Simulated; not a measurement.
# B2H6SSi: one molecule under many settings

How do the results and run time of B2H6SSi respond when the settings are drawn wide?

The runs use an electronic-structure code, Gaussian basis; the settings change from run to run.

### 1 The geometry

The geometry comes from an earlier relaxation with PBE0-D4 in a triple-zeta def2 set; it is a stationary point, not always the lowest conformer.

SMILES `BB([SiH3])S`, 10 atoms, charge 0, spin multiplicity 1.

Atoms are counted from 1 here; the program's logs count them from 0.

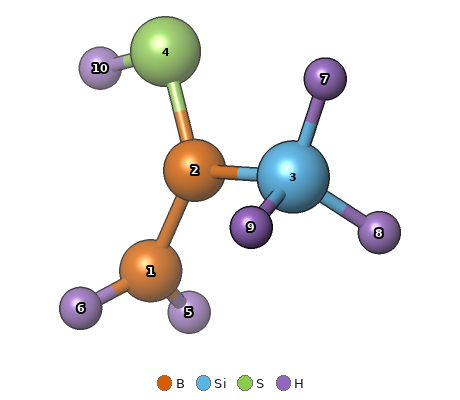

The structure; boron orange, silicon blue, sulfur green, hydrogen purple; atoms are numbered from 1 in the order of the file.

### 2 CAM-B3LYP/def2-mTZVP

Options: atoms shaken by 0.08 Å.

The input, in.yaml:

```yaml
crystal:
  periodic: [false, false, false]
  atoms:
    - {symbol: B, position_ang: [-1.135603, 0.929091, -0.618558]}
    - {symbol: B, position_ang: [0.388287, 0.174324, -0.364336]}
    - {symbol: Si, position_ang: [0.231106, -1.006589, 1.102232]}
    - {symbol: S, position_ang: [1.876160, 0.425253, -1.221455]}
    - {symbol: H, position_ang: [-2.124283, 0.661504, -1.403014]}
    - {symbol: H, position_ang: [-1.500905, 1.977540, -0.003469]}
    - {symbol: H, position_ang: [1.574837, -1.713512, 1.025689]}
    - {symbol: H, position_ang: [-0.591397, -2.179775, 0.900820]}
    - {symbol: H, position_ang: [0.191068, -0.535170, 2.310534]}
    - {symbol: H, position_ang: [1.360632, 1.368106, -2.181560]}
basis:
  gaussian: {orbitals: def2-mTZVP}
hamiltonian: {xc: {name: CAM-B3LYP}}
```

The run is started by

```
dft run in.yaml --threads 2 --pin off --events-out ev --progress --plain --max-ram 4352MiB
```

The program printed:

```text
Functional definition: CAM-B3LYP
  name "CAM-B3LYP"
  cite "Yanai, Tew & Handy, Chem. Phys. Lett. 393, 51 (2004) doi:10.1016/j.cplett.2004.06.011"
  cite "Iikura, Tsuneda, Yanai & Hirao, J. Chem. Phys. 115, 3540 (2001) doi:10.1063/1.1383587"
  cite "Becke, Phys. Rev. A 38, 3098 (1988) doi:10.1103/PhysRevA.38.3098"
  cite "Lee, Yang & Parr, Phys. Rev. B 37, 785 (1988) doi:10.1103/PhysRevB.37.785"
  cite "Vosko, Wilk & Nusair, Can. J. Phys. 58, 1200 (1980) doi:10.1139/p80-159"
  parameter alpha = 0.19
  parameter beta = 0.46
  parameter omega = 0.33/bohr
  parameter ac = 0.81
  # Exact exchange under (alpha + beta erf(omega r))/r, Becke's under what is left of 1/r.
  exchange = (1 - alpha - beta)*b88_x + beta*b88_x_sr(omega) + alpha*exact_x + beta*exact_x_lr(omega)
  correlation = (1 - ac)*vwn5_c + ac*lyp_c
1064 factors; their error is unknown
343 factors; integrals over basis functions are off by at most 1.2e-5 eV
mean field evaluation 1: about -20159.3177 eV, gradient 2.1e1 eV
mean field evaluation 2: about -20160.0654 eV, gradient 1.7e1 eV
mean field evaluation 4: about -20160.9607 eV, gradient 9.0e-1 eV
mean field evaluation 8: about -20161.0450 eV, gradient 1.9e-1 eV
mean field evaluation 16: about -20161.0451 eV, gradient 4.0e-5 eV
mean field -20161.04508419 eV, -740.9047411967 hartree, gradient 4.0e-5 eV, S^2 0.000000; 0 other end points of the search recorded, 0 dependent functions left out
reference -20161.04522731 eV, -740.9047464562 hartree; 23, 23 occupied and 77, 77 virtual orbitals, 1064 factors
Total energy: -20161.04522731 eV, -740.9047464562 hartree
```

Wall time 2 s (2 threads of Arm Neoverse V1, shared host).

### 3 B97M-V/6-31G

Set apart from the defaults: multiplicity 3, atoms shaken by 0.03 Å, high accuracy.

The input, in.yaml:

```yaml
crystal:
  periodic: [false, false, false]
  atoms:
    - {symbol: B, position_ang: [-1.218448, 0.967605, -0.601602]}
    - {symbol: B, position_ang: [0.176262, 0.222764, -0.342279]}
    - {symbol: Si, position_ang: [0.388942, -1.180540, 1.058740]}
    - {symbol: S, position_ang: [1.691392, 0.438357, -1.266297]}
    - {symbol: H, position_ang: [-2.066246, 0.615069, -1.277331]}
    - {symbol: H, position_ang: [-1.430849, 2.007195, 0.058988]}
    - {symbol: H, position_ang: [1.725665, -1.788669, 1.124350]}
    - {symbol: H, position_ang: [-0.648465, -2.229925, 0.880961]}
    - {symbol: H, position_ang: [0.089220, -0.573747, 2.428367]}
    - {symbol: H, position_ang: [1.348435, 1.386767, -2.162585]}
basis:
  gaussian: {orbitals: 6-31G}
magnetization: {spin_polarized: true, initial_magnetization: 2}
hamiltonian: {xc: {name: B97M-V}}
accuracy: high
output: {forces: true}
```

The command is unchanged.

The program printed, shortened:

```text
Functional definition: B97M-V
  name "B97M-V"
  cite "Mardirossian & Head-Gordon, J. Chem. Phys. 142, 074111 (2015) doi:10.1063/1.4907719"
  cite "Becke, J. Chem. Phys. 107, 8554 (1997) doi:10.1063/1.475007"
  cite "Vydrov & Van Voorhis, J. Chem. Phys. 133, 244103 (2010) doi:10.1063/1.3521275"
  # Of w^i u^j: cxij and so on, Table III.
[...]
  gx(w, u) = cx00 + cx01*u + cx02*u^2 + (cx10 + cx11*u)*w
  gss(w, u) = css00 + css02*u^2 + css10*w + (css32*w^3 + css42*w^4)*u^2
  gos(w, u) = cos00 + cos01*u + cos03*u^3 + cos10*w + cos32*w^3*u^2
[...]
      + integral(e_c_pw_mod_opposite_spin*gos(b97_w_opposite, b97_u_opposite)) + vv10(b, c)
1421 factors; integrals over basis functions are off by at most 3.8e-9 eV
[...]
mean field -20151.77504705 eV, -740.5640736155 hartree, gradient 6.3e-8 eV, S^2 2.005829; 6 other end points of the search recorded, 0 dependent functions left out
[...]
Atom 0 at    -1.218448     0.967605    -0.601602 Å, force    -2.065131     1.861311     0.710068 eV/Å
Atom 1 at     0.176262     0.222764    -0.342279 Å, force     1.788484    -0.081795     0.067663 eV/Å
Atom 2 at     0.388942    -1.180540     1.058740 Å, force    -1.230071    -0.108625     1.581899 eV/Å
Atom 3 at     1.691392     0.438357    -1.266297 Å, force     0.604594    -0.302308    -0.227179 eV/Å
Atom 4 at    -2.066246     0.615069    -1.277331 Å, force    -0.740722    -1.010047    -1.177052 eV/Å
Atom 5 at    -1.430849     2.007195     0.058988 Å, force     1.009129    -0.461738     0.171091 eV/Å
Atom 6 at     1.725665    -1.788669     1.124350 Å, force     0.684607    -0.284102    -0.111601 eV/Å
Atom 7 at    -0.648465    -2.229925     0.880961 Å, force    -0.088327    -0.239383    -0.152717 eV/Å
Atom 8 at     0.089220    -0.573747     2.428367 Å, force     0.127168    -0.032175    -0.360431 eV/Å
Atom 9 at     1.348435     1.386767    -2.162585 Å, force    -0.089729     0.658862    -0.501741 eV/Å
Dipole moment:     0.334003     0.010123    -0.105626 e Å
```

It took 62 s on 2 threads of Arm Neoverse V1, shared host; peak memory 0.89 GiB.

Largest force 2.869 eV/Å, dipole 1.68 D, ⟨S²⟩ 2.006.

### 4 revPBE/cc-pVTZ

Set apart from the defaults: atoms shaken by 0.08 Å, D3(BJ) with three-body dispersion, relativity set to scalar.

The input, in.yaml:

```yaml
crystal:
  periodic: [false, false, false]
  atoms:
    - {symbol: B, position_ang: [-1.102185, 1.169347, -0.557990]}
    - {symbol: B, position_ang: [0.203076, 0.245729, -0.430691]}
    - {symbol: Si, position_ang: [0.313814, -1.266177, 1.000549]}
    - {symbol: S, position_ang: [1.691502, 0.390672, -1.217446]}
    - {symbol: H, position_ang: [-2.107036, 0.556084, -1.361888]}
    - {symbol: H, position_ang: [-1.436113, 2.064389, 0.149359]}
    - {symbol: H, position_ang: [1.636428, -1.863617, 1.126524]}
    - {symbol: H, position_ang: [-0.711517, -2.274257, 0.972262]}
    - {symbol: H, position_ang: [0.086608, -0.564745, 2.529962]}
    - {symbol: H, position_ang: [1.378768, 1.535740, -2.187243]}
basis:
  gaussian: {orbitals: cc-pVTZ}
hamiltonian: {xc: {name: revPBE}, dispersion: d3bjatm, pseudopotentials: {relativity: scalar}}
output: {forces: true}
```

The command is unchanged.

The program printed, shortened:

```text
Functional definition: revPBE
  name "revPBE"
  cite "Zhang & Yang, Phys. Rev. Lett. 80, 890 (1998) doi:10.1103/PhysRevLett.80.890"
  cite "Perdew, Burke & Ernzerhof, Phys. Rev. Lett. 77, 3865 (1996) doi:10.1103/PhysRevLett.77.3865"
[...]
1327 factors; their error is unknown
[...]
mean field -20199.93176692 eV, -742.3338004289 hartree, gradient 2.6e-5 eV, S^2 0.000000; 0 other end points of the search recorded, 0 dependent functions left out
[...]
reference -20199.93182533 eV, -742.3338025752 hartree; 23, 23 occupied and 189, 189 virtual orbitals, 1327 factors
Total energy: -20200.48021915 eV, -742.3539556763 hartree
Relativity: scalar
Atom 0 at    -1.102185     1.169347    -0.557990 Å, force    -2.458742    -1.847211    -0.948723 eV/Å
Atom 1 at     0.203076     0.245729    -0.430691 Å, force    -1.103886    -0.623704     1.487314 eV/Å
Atom 2 at     0.313814    -1.266177     1.000549 Å, force    -0.416177     2.319714     2.091250 eV/Å
Atom 3 at     1.691502     0.390672    -1.217446 Å, force     1.449677     2.029316    -2.906573 eV/Å
Atom 4 at    -2.107036     0.556084    -1.361888 Å, force     1.653162     1.326743     1.188085 eV/Å
Atom 5 at    -1.436113     2.064389     0.149359 Å, force    -0.030636     0.420329    -0.102833 eV/Å
Atom 6 at     1.636428    -1.863617     1.126524 Å, force     0.711298    -0.357297    -0.207030 eV/Å
Atom 7 at    -0.711517    -2.274257     0.972262 Å, force    -0.767159    -0.818125    -0.281331 eV/Å
Atom 8 at     0.086608    -0.564745     2.529962 Å, force     0.246833    -0.689728    -1.836401 eV/Å
Atom 9 at     1.378768     1.535740    -2.187243 Å, force     0.715629    -1.760037     1.516243 eV/Å
Dipole moment:     0.111502     0.121743    -0.246531 e Å
```

Wall time 3.7 s (2 threads of Arm Neoverse V1, shared host).

Largest force 3.830 eV/Å, dipole 1.43 D.

### 5 BLYP/def2-TZVPD

Set apart from the defaults: charge +1, multiplicity 2, restricted open-shell orbitals, density fitting with cc-pVTZ-jkfit, finite nuclei, D4 dispersion, high accuracy, the search for lower states set to full.

The input, in.yaml:

```yaml
crystal:
  periodic: [false, false, false]
  atoms:
    - {symbol: B, position_ang: [-1.193112, 1.024124, -0.551116]}
    - {symbol: B, position_ang: [0.220091, 0.226363, -0.347905]}
    - {symbol: Si, position_ang: [0.358609, -1.179564, 1.102795]}
    - {symbol: S, position_ang: [1.707119, 0.450045, -1.278927]}
    - {symbol: H, position_ang: [-2.054120, 0.603140, -1.271975]}
    - {symbol: H, position_ang: [-1.439967, 2.029935, 0.053365]}
    - {symbol: H, position_ang: [1.711092, -1.801564, 1.138755]}
    - {symbol: H, position_ang: [-0.650375, -2.250392, 0.873608]}
    - {symbol: H, position_ang: [0.081439, -0.568460, 2.432128]}
    - {symbol: H, position_ang: [1.342326, 1.415173, -2.147730]}
basis:
  gaussian: {orbitals: def2-TZVPD, fitting: {mean_field: cc-pVTZ-jkfit}, nuclear_model: gaussian}
total_charge: 1
magnetization: {spin_polarized: false, initial_magnetization: 1}
hamiltonian: {xc: {name: BLYP}, dispersion: d4}
accuracy: high
scf: {lower_state_search: full}
output: {forces: true}
```

Same command.

The program printed, shortened:

```text
Functional definition: BLYP
  name "BLYP"
  cite "Becke, Phys. Rev. A 38, 3098 (1988) doi:10.1103/PhysRevA.38.3098"
  cite "Lee, Yang & Parr, Phys. Rev. B 37, 785 (1988) doi:10.1103/PhysRevB.37.785"
[...]
580 factors; integrals over basis functions are off by at most 3.0e-1 eV
[...]
mean field -20153.13819618 eV, -740.6141684221 hartree, gradient 1.7e-8 eV, S^2 0.750000; 14 other end points of the search recorded, 0 dependent functions left out
[...]
reference -20153.13827042 eV, -740.6141711502 hartree; 23, 22 occupied and 194, 195 virtual orbitals, 580 factors
Total energy: -20153.55763118 eV, -740.6295823737 hartree
Atom 0 at    -1.193112     1.024124    -0.551116 Å, force    -1.983120     0.512597     0.360417 eV/Å
Atom 1 at     0.220091     0.226363    -0.347905 Å, force     2.180389     0.309642    -1.342943 eV/Å
Atom 2 at     0.358609    -1.179564     1.102795 Å, force    -0.715514    -1.440737     1.887912 eV/Å
Atom 3 at     1.707119     0.450045    -1.278927 Å, force    -0.520943    -0.247447     0.503495 eV/Å
Atom 4 at    -2.054120     0.603140    -1.271975 Å, force     0.414474    -0.327570    -0.201578 eV/Å
Atom 5 at    -1.439967     2.029935     0.053365 Å, force     0.556822     0.002777     0.105023 eV/Å
Atom 6 at     1.711092    -1.801564     1.138755 Å, force     0.236370     0.343515    -0.481394 eV/Å
Atom 7 at    -0.650375    -2.250392     0.873608 Å, force    -0.071566     0.208262    -0.306740 eV/Å
Atom 8 at     0.081439    -0.568460     2.432128 Å, force    -0.025788     0.313044    -0.210007 eV/Å
Atom 9 at     1.342326     1.415173    -2.147730 Å, force    -0.071124     0.325916    -0.314183 eV/Å
Dipole moment:    -0.263980     0.258369    -0.155528 e Å
```

Run time: 55 s. Hardware: 2 threads of Arm Neoverse V1, shared host; peak memory 0.56 GiB.

Largest force 2.579 eV/Å.

### 6 B3LYP5/6-31G

Set apart from the defaults: charge -1, multiplicity 2, atoms shaken by 0.08 Å, the search for lower states set to light.

The input, in.yaml:

```yaml
crystal:
  periodic: [false, false, false]
  atoms:
    - {symbol: B, position_ang: [-1.232798, 1.027191, -0.441027]}
    - {symbol: B, position_ang: [0.252380, 0.217177, -0.318896]}
    - {symbol: Si, position_ang: [0.335690, -1.082822, 1.096882]}
    - {symbol: S, position_ang: [1.612504, 0.505509, -1.341992]}
    - {symbol: H, position_ang: [-2.162303, 0.654234, -1.283915]}
    - {symbol: H, position_ang: [-1.558670, 2.065031, 0.009265]}
    - {symbol: H, position_ang: [1.610040, -1.819541, 1.112918]}
    - {symbol: H, position_ang: [-0.596533, -2.336130, 0.905564]}
    - {symbol: H, position_ang: [0.040946, -0.686120, 2.450708]}
    - {symbol: H, position_ang: [1.373498, 1.437309, -2.068683]}
basis:
  gaussian: {orbitals: 6-31G}
total_charge: -1
magnetization: {spin_polarized: true, initial_magnetization: 1}
hamiltonian: {xc: {name: B3LYP5}}
scf: {lower_state_search: light}
```

The command is unchanged.

The program printed, shortened:

```text
Functional definition: B3LYP5
  name "B3LYP5"
  cite "Stephens, Devlin, Chabalowski & Frisch, J. Phys. Chem. 98, 11623 (1994) doi:10.1021/j100096a001"
  cite "Becke, Phys. Rev. A 38, 3098 (1988) doi:10.1103/PhysRevA.38.3098"
  cite "Lee, Yang & Parr, Phys. Rev. B 37, 785 (1988) doi:10.1103/PhysRevB.37.785"
  cite "Vosko, Wilk & Nusair, Can. J. Phys. 58, 1200 (1980) doi:10.1139/p80-159"
[...]
724 factors; integrals over basis functions are off by at most 2.5e-4 eV
[...]
mean field -20155.20251403 eV, -740.6900307038 hartree, gradient 1.9e-5 eV, S^2 0.753090; 3 other end points of the search recorded, 0 dependent functions left out
reference -20155.20278644 eV, -740.6900407146 hartree; 24, 23 occupied and 32, 33 virtual orbitals, 724 factors
Total energy: -20155.20278644 eV, -740.6900407146 hartree
```

Wall time 5.5 s (2 threads of Arm Neoverse V1, shared host).

⟨S²⟩ 0.753.

### 7 CCSD(T)/6-31G*

This run has a grid of angular degree 11.

The input, in.yaml:

```yaml
crystal:
  periodic: [false, false, false]
  atoms:
    - {symbol: B, position_ang: [-1.193112, 1.024124, -0.551116]}
    - {symbol: B, position_ang: [0.220091, 0.226363, -0.347905]}
    - {symbol: Si, position_ang: [0.358609, -1.179564, 1.102795]}
    - {symbol: S, position_ang: [1.707119, 0.450045, -1.278927]}
    - {symbol: H, position_ang: [-2.054120, 0.603140, -1.271975]}
    - {symbol: H, position_ang: [-1.439967, 2.029935, 0.053365]}
    - {symbol: H, position_ang: [1.711092, -1.801564, 1.138755]}
    - {symbol: H, position_ang: [-0.650375, -2.250392, 0.873608]}
    - {symbol: H, position_ang: [0.081439, -0.568460, 2.432128]}
    - {symbol: H, position_ang: [1.342326, 1.415173, -2.147730]}
basis:
  gaussian: {orbitals: "6-31G*", final_grid: {core_spheres: 5, valence_spheres: 4, degree: 11}}
hamiltonian: {xc: {name: HF}}
correlation: {method: ccsd_t}
```

Same command.

The program printed, shortened:

```text
Functional definition: HF
  name "HF"
  cite "Fock, Z. Phys. 61, 126 (1930) doi:10.1007/BF01340294"
  parent pbe
[...]
807 factors; integrals over basis functions are off by at most 7.2e-4 eV
[...]
mean field -20116.47320672 eV, -739.2667549116 hartree, gradient 6.3e-6 eV, S^2 0.000000; 0 other end points of the search recorded, 0 dependent functions left out
12 core orbitals not correlated: weight in the atoms' cores, before any rotation towards them, 1.000 or more for the frozen orbitals, at most 0.000 for the correlated occupied ones
reference -20116.47320672 eV, -739.2667549116 hartree; 11, 11 occupied and 57, 57 virtual orbitals, 807 factors
second order -9.46820504 eV of doubles, -0.00000000 eV of singles
cycle   1  -10.59178921 eV  change    -1.1e0 eV  update   9.7e-2
[...]
cycle  10  -11.10866749 eV  change    7.8e-6 eV  update   1.8e-5
perturbative correction -0.36505702 eV, -0.0134155981 hartree
Total energy: -20127.94693123 eV, -739.6884065103 hartree
```

Wall time 1.9 s (2 threads of Arm Neoverse V1, shared host).

T1 0.017.

### 8 SPW92/pcseg-2

Set apart from the defaults: density fitting with def2-universal-jkfit, a point charge of 1.00 e beside it, high accuracy.

in.yaml: that of step 7 with these lines changed.

```diff
@@ -14,4 +14,5 @@
 basis:
-  gaussian: {orbitals: "6-31G*", final_grid: {core_spheres: 5, valence_spheres: 4, degree: 11}}
-hamiltonian: {xc: {name: HF}}
-correlation: {method: ccsd_t}
+  gaussian: {orbitals: pcseg-2, fitting: {mean_field: def2-universal-jkfit}, point_charges: [{charge: 1.00, position_ang: [5.145, -0.804, -0.357]}]}
+hamiltonian: {xc: {name: SPW92}}
+accuracy: high
+output: {forces: true}
```

Same command.

The program printed, shortened:

```text
Functional definition: SPW92
  name "SPW92"
  cite "Dirac, Proc. Camb. Phil. Soc. 26, 376 (1930) doi:10.1017/S0305004100016108"
  cite "Slater, Phys. Rev. 81, 385 (1951) doi:10.1103/PhysRev.81.385"
  cite "Perdew & Wang, Phys. Rev. B 45, 13244 (1992) doi:10.1103/PhysRevB.45.13244"
[...]
514 factors; integrals over basis functions are off by at most 1.2e0 eV
[...]
mean field -20078.62442696 eV, -737.8758379101 hartree, gradient 6.0e-8 eV, S^2 0.000000; 0 other end points of the search recorded, 0 dependent functions left out
[...]
reference -20078.62443167 eV, -737.8758380835 hartree; 23, 23 occupied and 189, 189 virtual orbitals, 514 factors
Total energy: -20078.62443167 eV, -737.8758380835 hartree
Atom 0 at    -1.193112     1.024124    -0.551116 Å, force     0.508776    -0.311710     0.065506 eV/Å
Atom 1 at     0.220091     0.226363    -0.347905 Å, force    -0.262737    -0.007389     0.170834 eV/Å
Atom 2 at     0.358609    -1.179564     1.102795 Å, force    -0.409184     0.314549    -0.183154 eV/Å
Atom 3 at     1.707119     0.450045    -1.278927 Å, force     0.104116    -0.247619     0.244874 eV/Å
Atom 4 at    -2.054120     0.603140    -1.271975 Å, force    -0.119228    -0.072105    -0.103564 eV/Å
Atom 5 at    -1.439967     2.029935     0.053365 Å, force    -0.025036     0.144105     0.103828 eV/Å
Atom 6 at     1.711092    -1.801564     1.138755 Å, force     0.319912    -0.066604    -0.049673 eV/Å
Atom 7 at    -0.650375    -2.250392     0.873608 Å, force    -0.004454    -0.100084    -0.044436 eV/Å
Atom 8 at     0.081439    -0.568460     2.432128 Å, force     0.054865     0.051348     0.095131 eV/Å
Atom 9 at     1.342326     1.415173    -2.147730 Å, force     0.072288     0.239597    -0.266766 eV/Å
Dipole moment:    -0.530754     0.231016    -0.094921 e Å
```

Run time: 3.6 s. Hardware: 2 threads of Arm Neoverse V1, shared host.

Largest force 0.600 eV/Å, dipole 2.82 D.

### 9 r2SCAN/x2c-TZVPPall

This run has a point charge of 1.00 e beside it, D3(BJ) dispersion, the search for lower states set to full.

in.yaml: that of step 8 with these lines changed.

```diff
@@ -14,5 +14,5 @@
 basis:
-  gaussian: {orbitals: pcseg-2, fitting: {mean_field: def2-universal-jkfit}, point_charges: [{charge: 1.00, position_ang: [5.145, -0.804, -0.357]}]}
-hamiltonian: {xc: {name: SPW92}}
-accuracy: high
+  gaussian: {orbitals: x2c-TZVPPall, point_charges: [{charge: 1.00, position_ang: [5.559, -0.074, 0.264]}]}
+hamiltonian: {xc: {name: r2SCAN}, dispersion: d3bj}
+scf: {lower_state_search: full}
 output: {forces: true}
```

Launched as before.

The program printed, shortened:

```text
Warning: the engine holds no damping parameters fitted to this dispersion correction and functional, so the run takes those fitted to r2scan beside the three-body term, which d3bj leaves out (hamiltonian.dispersion, under Limitations)
Functional definition: r2SCAN
  name "r2SCAN"
  cite "Furness, Kaplan, Ning, Perdew & Sun, J. Phys. Chem. Lett. 11, 8208 (2020) doi:10.1021/acs.jpclett.0c02405"
  cite "Furness, Kaplan, Ning, Perdew & Sun, J. Phys. Chem. Lett. 11, 9248 (2020) doi:10.1021/acs.jpclett.0c03077"
  parent r2scan
[...]
1288 factors; their error is unknown
[...]
mean field -20207.97866411 eV, -742.6295184463 hartree, gradient 4.3e-5 eV, S^2 0.000000; 0 other end points of the search recorded, 0 dependent functions left out
[...]
reference -20207.97867872 eV, -742.6295189831 hartree; 23, 23 occupied and 207, 207 virtual orbitals, 1288 factors
Total energy: -20208.04404406 eV, -742.6319211150 hartree
Relativity: scalar
Atom 0 at    -1.193112     1.024124    -0.551116 Å, force    -0.038612    -0.011421    -0.026777 eV/Å
Atom 1 at     0.220091     0.226363    -0.347905 Å, force    -0.225989    -0.064958     0.237691 eV/Å
Atom 2 at     0.358609    -1.179564     1.102795 Å, force    -0.331349    -0.019713     0.074172 eV/Å
Atom 3 at     1.707119     0.450045    -1.278927 Å, force     0.218663     0.075462    -0.143370 eV/Å
Atom 4 at    -2.054120     0.603140    -1.271975 Å, force     0.069941     0.023981     0.048427 eV/Å
Atom 5 at    -1.439967     2.029935     0.053365 Å, force     0.031144    -0.064271    -0.026913 eV/Å
Atom 6 at     1.711092    -1.801564     1.138755 Å, force     0.111478     0.007668    -0.006055 eV/Å
Atom 7 at    -0.650375    -2.250392     0.873608 Å, force     0.116700     0.044510    -0.007449 eV/Å
Atom 8 at     0.081439    -0.568460     2.432128 Å, force     0.081229    -0.013866    -0.057484 eV/Å
Atom 9 at     1.342326     1.415173    -2.147730 Å, force     0.115040     0.024897    -0.053446 eV/Å
Dipole moment:    -0.432500     0.167295    -0.149829 e Å
```

Wall time 8 s (2 threads of Arm Neoverse V1, shared host).

Largest force 0.340 eV/Å, dipole 2.34 D.

### 10 All runs side by side

| level | charge | multiplicity | geometry | functions | energy (eV) | time |
| --- | --- | --- | --- | --- | --- | --- |
| CAM-B3LYP/def2-mTZVP | 0 | 1 | shaken | 100 | -20161.045 | 2 s |
| B97M-V/6-31G | 0 | 3 | shaken | 56 | -20151.775 | 62 s |
| revPBE/cc-pVTZ | 0 | 1 | shaken | 212 | -20200.480 | 3.7 s |
| BLYP/def2-TZVPD | 1 | 2 | relaxed | 217 | -20153.558 | 55 s |
| B3LYP5/6-31G | -1 | 2 | shaken | 56 | -20155.203 | 5.5 s |
| CCSD(T)/6-31G* | 0 | 1 | relaxed | 80 | -20127.947 | 1.9 s |
| SPW92/pcseg-2 | 0 | 1 | relaxed, point charge | 212 | -20078.624 | 3.6 s |
| r2SCAN/x2c-TZVPPall | 0 | 1 | relaxed, point charge | 230 | -20208.044 | 8 s |

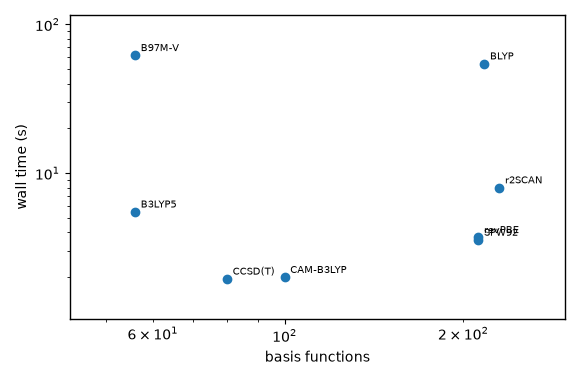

Wall time against the number of basis functions (shared host).

### 11 Results

```
quantity                  value
    runs                      8
quickest  CCSD(T)/6-31G*, 1.9 s
 slowest     B97M-V/6-31G, 62 s
```

**Reading.** The runs differ in state or geometry as well as level, so their energies can't be set against each other. Run time spans a factor of 32, from CCSD(T)/6-31G* to B97M-V/6-31G. The jobs differ in tasks and options as well as level.
